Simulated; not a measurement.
# AgCl: p-type power factor against doping

AgCl, monoclinic, space group P2₁/m (No. 11), with a = 3.530 Å, b = 4.011 Å, c = 5.243 Å and β = 100.7°, at 300 K. The bands were computed in the unnamed code with PBEsol on 12 × 12 × 8 k-points. Transport follows from them with one relaxation time τ for all states and with bands that stay as they are when carriers are added. The cell is the measured one.

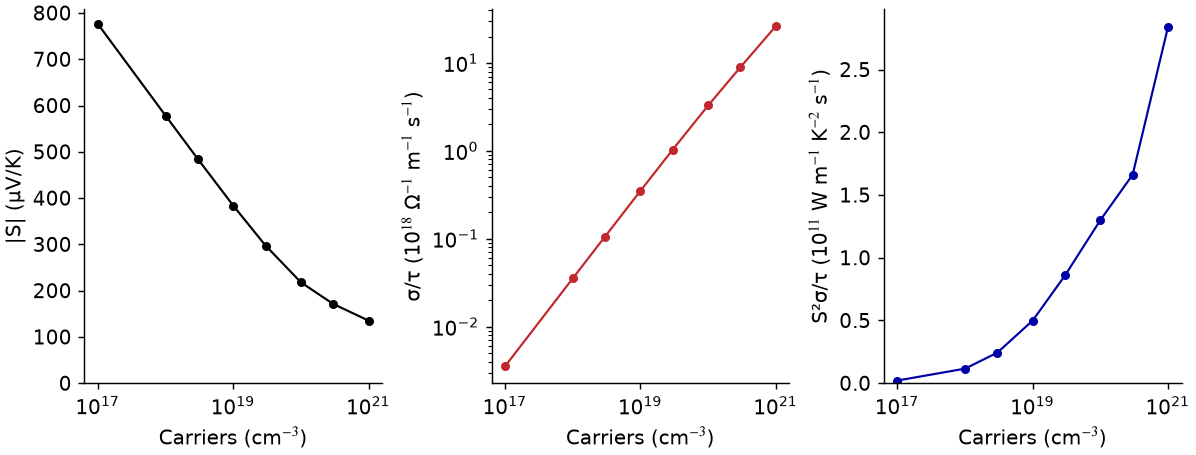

More holes conduct better but lower |S|; S²σ weighs the two. Here S²σ/τ still rises at 10²¹ cm⁻³, the heaviest doping shown, where |S| is 135 µV/K. To turn this into a power factor one needs τ, which these bands don't give: with τ = 10 fs it would be 28 µW cm⁻¹ K⁻². Dopants may not dissolve in such amounts. The bands have no spin–orbit coupling, which in a crystal with Ag shifts and splits the band edges somewhat. AgCl normally takes another structure (Fm3̄m).

Measured cost of this study's runs, whether or not they are used above (unnamed code, PBEsol, AgCl, 4 atoms, cutoff 420 eV), all on 2 threads of Intel Xeon Platinum 8375C at 2.90GHz (Ice Lake), shared host:

| run | k-mesh | dense mesh | wall time |
| --- | --- | --- | --- |
| SCF | 6×4×4 | – | 1.8 s |
| relaxation of atoms | 8×8×6 | – | 32 s |
| SCF, dense-mesh levels and bands, from a saved state | 8×8×6 | 12×12×8 | 15 s |
| SCF and states at listed k-points, from a saved state | 8×8×6 | – | 8.5 s |
